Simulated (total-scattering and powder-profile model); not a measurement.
# G(r) of LiFeF₃ with X-rays and with neutrons

LiFeF₃ (space group P1, No. 1), with a = 4.832 Å, b = 5.063 Å, c = 5.076 Å, α = 61.3°, β = 89.9° and γ = 89.9° (computed by DFT). Both functions were computed from this structure, cut at Q = 27 Å⁻¹.

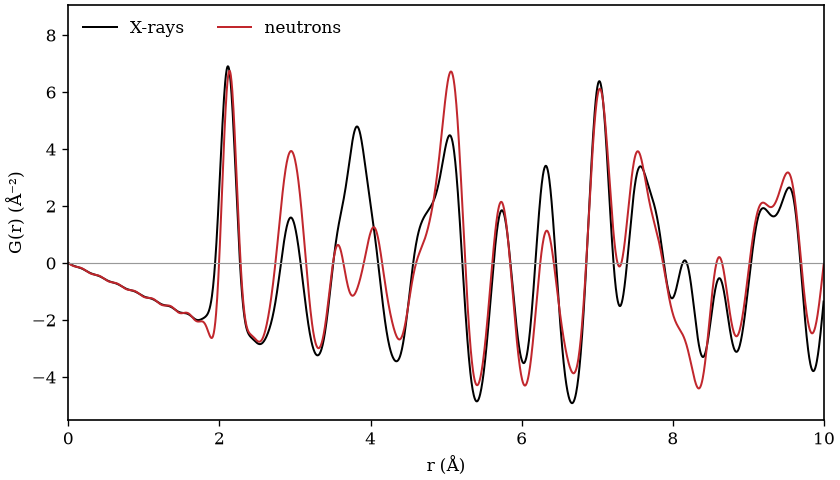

Every pair of atoms contributes at the same distance to both curves, but not with the same weight, since it counts by the product of what both atoms scatter. Fe–Fe pairs, nearest at 3.77 Å, have a weight of 5.39 with X-rays and 3.72 with neutrons (1 would be a pair of average scatterers). X-rays weigh atoms by their electrons (Fe 26, F 9 and Li 3), neutrons by nuclear scattering lengths (Fe 9.4 fm, F 5.7 fm and Li −1.9 fm). Whether LiFeF₃ takes this structure at room conditions isn't tested here.
